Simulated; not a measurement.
## HfOs: single-point calculation

System: HfOs (Pm-3m, 2 atoms in the cell).
Method: DFT, PBEsol, dispersion d3bjatm, plane waves, PAW, no spin polarisation.

The structure derives from an entry of the Crystallography Open Database. Figures and captions count atoms from 1; the log counts them from 0 in places.

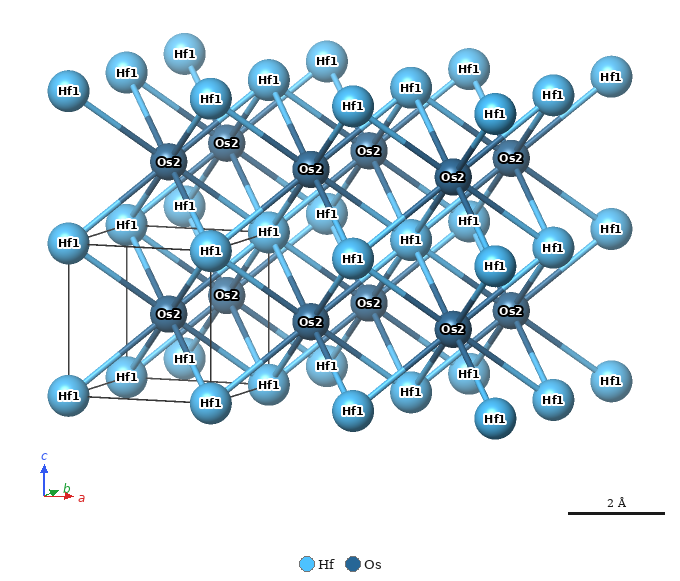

The structure as given in the input (ball-and-stick view of the cell of the calculation, repeated 3 × 2 × 2, seen slightly off an axis; atoms are numbered from 1 in the order of the input). Near neighbours in the crystal (not all of them lie inside the picture): Hf has 8 Os at 2.79 Å; Os has 8 Hf at 2.79 Å.

### Input file
```yaml
crystal:
  lattice:
    - [3.22350604823, 0.0, 0.0]
    - [0.0, 3.22350604823, 0.0]
    - [0.0, 0.0, 3.22350604823]
  atoms:
    - { symbol: Hf, position: [0.0, 0.0, 0.0] }
    - { symbol: Os, position: [0.5, 0.5, 0.5] }
kpoints:
  mp_grid: { grid: [12, 12, 12] }
scf:
  occupations: { method: fermi_dirac, width: 0.08 }
  initial_density: { chi_scale: 0.3 }
hamiltonian:
  xc: pbesol
  pseudopotentials: { kind: paw }
  dispersion: d3bjatm
output:
  forces: true
  stress: true
  eigenvalues: true
  eigenstates:
    nscf_kmesh: { grid: [16, 16, 16] }
    de_dk: true
    e_range: [-14, 14]
  optics:
    e_range: [0, 20]
    de: 0.2
    sigma: 0.15
    bands: { spectra_wanted_up_to: 20 }
    nscf_kmesh: { grid: [16, 16, 16] }
    drude_damping: 0.05
checkpoint:
  write: ck
  write_wavefunctions: false
```

Command:
```bash
dft run input.yaml --threads 1 --pin off --max-ram 3072MiB --backend cpu --events-out ev --progress --plain --runs-dir out
```

### What the program printed
```
Engine: dft, x86_64-unknown-linux-gnu
Pseudopotentials: kind: paw
Pseudopotential: Hf, paw, valence charge 26, recommended cutoff 420 eV (normal), Hf.paw
Pseudopotential: Os, paw, valence charge 16, recommended cutoff 420 eV (normal), Os.paw
Functional definition: PBEsol
  exchange = pbesol_x
  correlation = pbesol_c
Crystal: 2 atoms, lattice volume = 33.495 Å³
Basis set: ecut = 420 eV, 691 PW (Γ), exchange–correlation on 48×48×48 points (8 copies of the dense FFT grid, shifted against one another)
Bands: 26, of which v1, the nominal top of the filled ones, is band 21 counted from 1 (20 counted from 0)
Symmetry: 48 space group operations
Space group: Pm-3m (ITA 221), of the structure as read, at distance tolerance 3.2e-5 Å
k-points: 84 of 1728
Non-local potential: Hf, projectors of the file, l = 0: 3, l = 1: 2, l = 2: 2, l = 3: 3
Non-local potential: Os, projectors of the file, l = 0: 3, l = 1: 2, l = 2: 2, l = 3: 1
PAW form: soft (Blöchl's): semilocal exchange-correlation on the pseudo side does not see the compensation charge
PAW frozen core: Hf, regenerated for the run's functional, and the local potential with it (the file was generated under x = pbe(κ = 0.804, μ = 0.2195149727645171), c = pbe(β = 0.06672455060314922))
PAW frozen core: Os, regenerated for the run's functional, and the local potential with it (the file was generated under x = pbe(κ = 0.804, μ = 0.2195149727645171), c = pbe(β = 0.06672455060314922))
PAW one-centre angular grid: Hf, 590 points (default); XC on 64 Gauss nodes
PAW one-centre angular grid: Os, 590 points (default); XC on 64 Gauss nodes
Initial density: superposition of atomic densities (chi_scale 0.3, normalization cell, long waves kept (reshape's long-wave potential 0.00 eV rms))
Initial wavefunctions: pseudopotential atomic-orbital guess
Functional: x = pbesol(κ = 0.804, μ = 0.12345679012345678), c = pbesol(β = 0.046)
SCF iter   1: F=—  HF=-26881.919774 eV  |F-HF|=—  |Δ(HF+E_count)|=         —  Δρ=5.00e-1  dr2=1.80e2  ethr=3.10e-3  ⟨swp⟩=4.3  Hψ=7691  notcnv=0
preconditioner: auto → Kerker (q_TF=auto, 2.833 Å⁻¹)  [metal: Δε(μ)=0.144 eV  Ē_g=24.188 eV  σ=0.080 eV  W_gap=0.41  n_scr=18 (ndim 8)  ℏωp=39.6 eV  f_vac=0.000  D(μ)=0.21/eV (n_scr^D=0)]
SCF iter   2: F=—  HF=-26852.527727 eV  |F-HF|=—  |Δ(HF+E_count)|=    2.94e1  Δρ=4.36e-2  dr2=2.59e-1  ethr=3.10e-3  ⟨swp⟩=3.9  Hψ=6650  notcnv=0  defer=10
preconditioner: auto → Resta (q_TF=auto, 2.833 Å⁻¹)  ε∞=7.1  [insulator: Δε(μ)=0.192 eV  Ē_g=14.655 eV  σ=0.080 eV  W_gap=0.51  n_scr=18 (ndim 8)  ℏωp=36.3 eV  f_vac=0.000  D(μ)=0.21/eV (n_scr^D=0)  ε∞_Penn≈7.1]
SCF iter   3: F=—  HF=-26851.427016 eV  |F-HF|=—  |Δ(HF+E_count)|=    1.10e0  Δρ=4.42e-2  dr2=4.34e-1  ethr=6.18e-4  ⟨swp⟩=4.4  Hψ=6504  notcnv=0  defer=10
SCF iter   4: F=—  HF=-26851.355290 eV  |F-HF|=—  |Δ(HF+E_count)|=   7.17e-2  Δρ=1.99e-2  dr2=5.00e-2  ethr=6.18e-4  ⟨swp⟩=2.7  Hψ=4484  notcnv=0  defer=8
SCF iter   5: F=—  HF=-26851.511338 eV  |F-HF|=—  |Δ(HF+E_count)|=   1.56e-1  Δρ=6.90e-3  dr2=1.13e-2  ethr=1.19e-4  ⟨swp⟩=2.2  Hψ=4702  notcnv=0  defer=5
SCF iter   6: F=—  HF=-26851.509646 eV  |F-HF|=—  |Δ(HF+E_count)|=   1.69e-3  Δρ=1.15e-3  dr2=4.84e-4  ethr=2.69e-5  ⟨swp⟩=2.1  Hψ=3378  notcnv=0  defer=5
SCF iter   7: F=—  HF=-26851.508178 eV  |F-HF|=—  |Δ(HF+E_count)|=   1.47e-3  Δρ=4.45e-4  dr2=4.70e-5  ethr=1.15e-6  ⟨swp⟩=3.0  Hψ=4062  notcnv=0  defer=5
SCF iter   8: F=—  HF=-26851.508156 eV  |F-HF|=—  |Δ(HF+E_count)|=   2.20e-5  Δρ=1.91e-4  dr2=1.35e-5  ethr=1.12e-7  ⟨swp⟩=2.0  Hψ=2329  notcnv=0  defer=5
SCF iter   9: F=—  HF=-26851.508155 eV  |F-HF|=—  |Δ(HF+E_count)|=   1.05e-6  Δρ=4.20e-5  dr2=6.79e-7  ethr=3.20e-8  ⟨swp⟩=2.0  Hψ=3524  notcnv=0  defer=5
SCF iter  10: F=—  HF=-26851.508155 eV  |F-HF|=—  |Δ(HF+E_count)|=   3.95e-7  Δρ=2.73e-6  dr2=2.75e-9  ethr=1.62e-9  ⟨swp⟩=2.1  Hψ=3887  notcnv=0  defer=5
SCF iter  11: F=—  HF=-26851.508155 eV  |F-HF|=—  |Δ(HF+E_count)|=  8.37e-10  Δρ=3.33e-7  dr2=2.43e-11  ethr=6.55e-12  ⟨swp⟩=2.0  Hψ=3340  notcnv=0  defer=5
SCF iter  12: F=-26851.508155 eV  HF=-26851.508155 eV  |F-HF|=1.46e-11  |Δ(HF+E_count)|=  7.28e-12  Δρ=8.50e-8  dr2=1.15e-12  ethr=1.00e-12  ⟨swp⟩=5.9  Hψ=9905  notcnv=0
SCF 1 converged in 12 iterations: F = -26851.508155 eV  dr2 = 1.15e-12
  greatest PAW one-centre occupation: 1.000 electrons in one spin orbital (limit 2), on the Os atom at site 1 (counted from 0), in its partial waves of l = 0
```

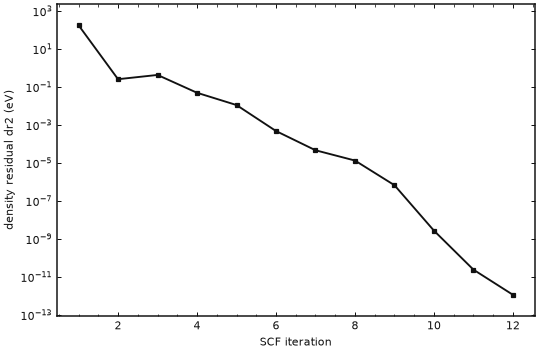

Convergence of the self-consistent field: density residual dr2 against the SCF iteration. The residual falls almost steadily, with no more than small rises.

```
NSCF: frozen V_eff on 165 k-points
Optics k sum: 0 of 165 k-points
Optics k sum: 9 of 165 k-points
Optics k sum: 17 of 165 k-points
Optics k sum: 25 of 165 k-points
Optics k sum: 33 of 165 k-points
Optics k sum: 42 of 165 k-points
Optics k sum: 50 of 165 k-points
Optics k sum: 58 of 165 k-points
Optics k sum: 66 of 165 k-points
Optics k sum: 75 of 165 k-points
Optics k sum: 83 of 165 k-points
Optics k sum: 91 of 165 k-points
Optics k sum: 99 of 165 k-points
Optics k sum: 108 of 165 k-points
Optics k sum: 116 of 165 k-points
Optics k sum: 124 of 165 k-points
Optics k sum: 132 of 165 k-points
Optics k sum: 141 of 165 k-points
Optics k sum: 149 of 165 k-points
Optics k sum: 157 of 165 k-points
Optics k sum: 165 of 165 k-points
Optics k sum: 0 of 165 k-points
Optics k sum: 9 of 165 k-points
Optics k sum: 17 of 165 k-points
Optics k sum: 25 of 165 k-points
Optics k sum: 33 of 165 k-points
Optics k sum: 42 of 165 k-points
Optics k sum: 50 of 165 k-points
Optics k sum: 58 of 165 k-points
Optics k sum: 66 of 165 k-points
Optics k sum: 75 of 165 k-points
Optics k sum: 83 of 165 k-points
Optics k sum: 91 of 165 k-points
Optics k sum: 99 of 165 k-points
Optics k sum: 108 of 165 k-points
Optics k sum: 116 of 165 k-points
Optics k sum: 124 of 165 k-points
Optics k sum: 132 of 165 k-points
Optics k sum: 141 of 165 k-points
Optics k sum: 149 of 165 k-points
Optics k sum: 157 of 165 k-points
Optics k sum: 165 of 165 k-points
Optics k sum: 0 of 165 k-points
Optics k sum: 9 of 165 k-points
Optics k sum: 17 of 165 k-points
Optics k sum: 25 of 165 k-points
Optics k sum: 33 of 165 k-points
Optics k sum: 42 of 165 k-points
Optics k sum: 50 of 165 k-points
Optics k sum: 58 of 165 k-points
Optics k sum: 66 of 165 k-points
Optics k sum: 75 of 165 k-points
Optics k sum: 83 of 165 k-points
Optics k sum: 91 of 165 k-points
Optics k sum: 99 of 165 k-points
Optics k sum: 108 of 165 k-points
Optics k sum: 116 of 165 k-points
Optics k sum: 124 of 165 k-points
Optics k sum: 132 of 165 k-points
Optics k sum: 141 of 165 k-points
Optics k sum: 149 of 165 k-points
Optics k sum: 157 of 165 k-points
Optics k sum: 165 of 165 k-points
NSCF: frozen V_eff on 165 k-points
output.optics: what the bands over the 48 summed would add to eps1, eps2 and the energy-loss function is held between a lower and an upper bound (5 Lanczos steps). eps1, eps2 and their loss function (loss_summed_bands) are given on every row as the summed bands alone make them. Along an axis, on a row where the two bounds hold the loss function to about 1 % of the greater of itself and 0.5 % of |1/eps|, its cell (loss_completed) is given, with the completed eps1 and eps2 that it is formed of (a cell that is left empty reads nan in the table and null in the record). The two bounds hold it so along every axis on all 100 rows up to 20.000 eV. The run works to bound the rows up to 20.000 eV and no higher ones: a peak of the loss function over that energy may be left empty with no warning. To have the run work for it, set output.optics.bands.spectra_wanted_up_to to a higher energy. perfect_screening_sum, loss_f_sum_n_eff and, beside carriers, perfect_screening_limit are those of loss_summed_bands: over the bounded function the two sums would run over rows that are not all bounded, and lack what the bands left out lay past the top of the energy grid. Bounded is said of the bands left out alone, which are those that the basis at basis.ecutwfc holds: it says nothing of that cutoff, of the k-point mesh, of what the sum inside its cells errs by (eps2_relative_error), of the factors of all_electron_strengths, nor of how far the SCF is converged. The bands left out are taken at the k-points, and what their mean over the points' cells stands off that by is in neither bound: the run's estimate of it, which the test of a row counts in, is 0.03 % of |eps| at the most among the values given; where the mean stood off by over 0.5 % the points' spread read 0.1 to 3 times that
SCF converged after 12 iterations
Free energy (F): -26851.508155 eV
Harris-Foulkes:  -26851.508155 eV  (|F-HF|=1.46e-11)
Internal energy: -26851.503513 eV  (E = F + TS)
E sigma→0 (E₀):  -26851.505834 eV
Entropy (-TS):   -0.004641 eV (-2.321 meV/atom)
Fermi energy:    23.982473 eV
--- Per-component energies (eV) ---
  E_band       = 56.045265
  E_kinetic    = 989.912897
  E_local      = -5561.848153  (includes V_loc(G=0)·N_el)
  E_nonlocal   = -1236.184260
  E_hartree    = 2605.875290
  E_xc         = -564.413661
  E_vxc        = -551.586750  (∫ρ·V_xc dr)
  E_paw        = -15688.700891  (= ΣΔE_a)
  E_vpaw       = 1204.000948  (= ΣTr[D̂ρ^β])
  E_aug_tail   = -0.000071  (compensation charges beyond the density's cutoff)
  E_ewald      = -7396.521326
  E_disp       = -1.122363  (pairwise vdW)
  E_core_change = 1.499025  (= ΣΔE_core)
  E_smearing   = -0.004641  (= −TS)
  E_closure    = 0.000000  (closes the sum)
  Σ components = -26851.508155   (vs F -26851.508155, Δ=0.00e0)
--- Forces (eV/Å), atoms counted from 1 ---
  atom   1  Hf     0.00000000    -0.00000000    -0.00000000
  atom   2  Os     0.00000000     0.00000000    -0.00000000
  max |Σ_I F_I| component: 4.47e-30 eV/Å
--- Stress (GPa, compression-positive) ---
       -4.836997       0.000000       0.000000
        0.000000      -4.836997       0.000000
       -0.000000       0.000000      -4.836997
  P = ⅓ Tr σ = -4.8370 GPa (-48.370 kbar)
--- Band table (eV; the first three rows and the last of 84) ---
  k-point 0: bands = ["-61.9459", "-37.6642", "-21.3486", "-21.3486", "-21.3486", "-6.2284", "-6.2284", "-6.2284", "12.4099", "12.4099", "12.4099", "12.4222", "12.4222", "12.4222", "12.4349", "14.9096", "18.5710", "18.5710", "22.4083", "22.4083", "22.4083", "26.5427", "26.5427", "30.1800", "30.1800", "30.1800"]
  k-point 1: bands = ["-61.9457", "-37.6632", "-21.3543", "-21.3478", "-21.3478", "-6.2588", "-6.2278", "-6.2278", "12.4077", "12.4108", "12.4108", "12.4189", "12.4225", "12.4225", "12.4335", "15.0732", "18.6486", "18.6940", "22.3865", "22.3865", "22.4603", "26.3219", "26.6111", "29.3198", "29.3198", "30.0484"]
  k-point 2: bands = ["-61.9452", "-37.6604", "-21.3699", "-21.3457", "-21.3457", "-6.3410", "-6.2263", "-6.2263", "12.4016", "12.4101", "12.4118", "12.4118", "12.4248", "12.4248", "12.4296", "15.5487", "18.8767", "19.0294", "22.3341", "22.3341", "22.6091", "25.7284", "26.7502", "28.0680", "28.0680", "29.6895"]
  k-point 83: bands = ["-61.9375", "-37.6133", "-21.4220", "-21.4220", "-21.4220", "-6.5702", "-6.5702", "-6.5702", "12.4006", "12.4047", "12.4047", "12.4047", "12.4396", "12.4396", "12.4396", "20.7945", "20.7945", "20.7945", "21.9223", "21.9223", "21.9223", "24.6583", "24.6583", "28.3693", "30.4408", "30.4408"]
--- Fermi surface from the table of eigenstates, both spin states counted (twice the sheets' area in a run without spin) ---
  How far the three rows differ hints at the mesh's error and does not bound it.
  reading                E - E_F (eV)   area (Å⁻²)  resistivity times mean free path along x, y, z (Ω·m²), under one mean free path over the surface
  by tetrahedra               -0.0298       12.603  2.4257e-15  2.4257e-15  2.4257e-15
  by the states' slopes       -0.0042       12.705  2.4063e-15  2.4063e-15  2.4063e-15
  on every second point       -0.0660        7.727  3.9567e-15  3.9567e-15  3.9567e-15
```

### Key numbers

| quantity | value |
| --- | --- |
| outcome | converged |
| space group (tolerance 0.01 Å) | Pm-3m (221) |
| electrons treated | 42 |
| free energy | −26851.5082 eV |
| Fermi energy | 23.982 eV |
| pressure | −4.84 GPa |
| largest force (length of the vector) | under 0.001 eV/Å |
| hardware | 1 thread of Intel Xeon (Granite Rapids), 64 GiB of memory available, shared host |
| wall time | 94 s |
| peak memory | 1.3 GiB |

### Remarks

Settings chosen away from the usual ones: hamiltonian.dispersion = "d3bjatm", scf.initial_density.chi_scale = 0.3. Warnings of the run: the optical spectrum is taken on partly filled bands. Spin–orbit coupling is left out, which matters for Hf and Os.
